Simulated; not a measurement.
# Ca: how the functional changes the phonons

Calcium (Ca, space group Fm3̄m, No. 225). Each set was computed at the lattice constants that its functional gives at zero pressure. All runs share their settings: phonons by linear response on a 4 × 4 × 4 mesh of wavevectors (a plane-wave cutoff of 420 eV and 16 × 16 × 16 k-points).

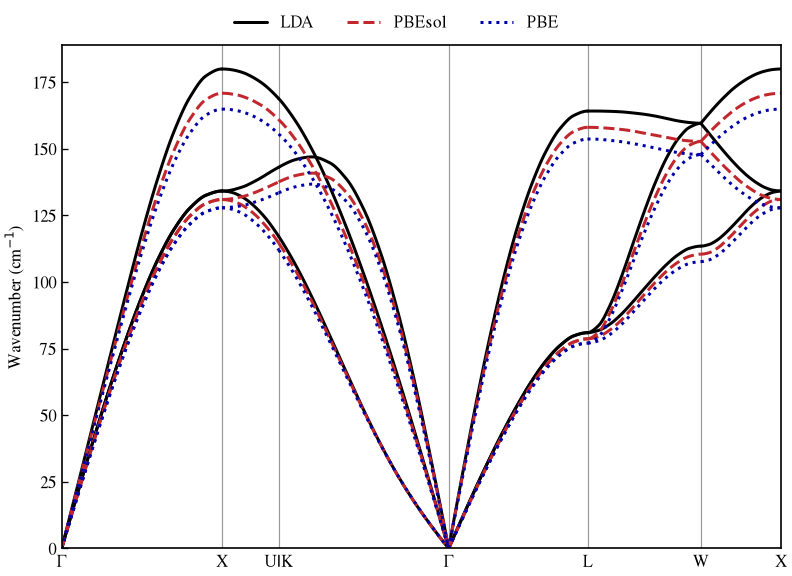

| functional | lattice constants | highest frequency on the path |
| --- | --- | --- |
| LDA | a = 5.336 Å | 180 cm⁻¹ |
| PBEsol | a = 5.454 Å | 171 cm⁻¹ |
| PBE | a = 5.524 Å | 165 cm⁻¹ |

The larger the cell, the lower the top of the spectrum: from LDA to PBE the volume grows by 11.0 % and the highest frequency falls by 8.4 %. At X the lowest branch lies at 134 cm⁻¹ (LDA), 131 cm⁻¹ (PBEsol) and 128 cm⁻¹ (PBE).

What the underlying runs cost (DFPT phonons, Ca, 1 atom, k-mesh 16×16×16, cutoff 420 eV, q-mesh 4×4×4), all on 4 threads of Arm Neoverse V2, shared host:

| level | wall time |
| --- | --- |
| LDA | 1.8 min |
| PBEsol | 1.8 min |
| PBE | 2.1 min |
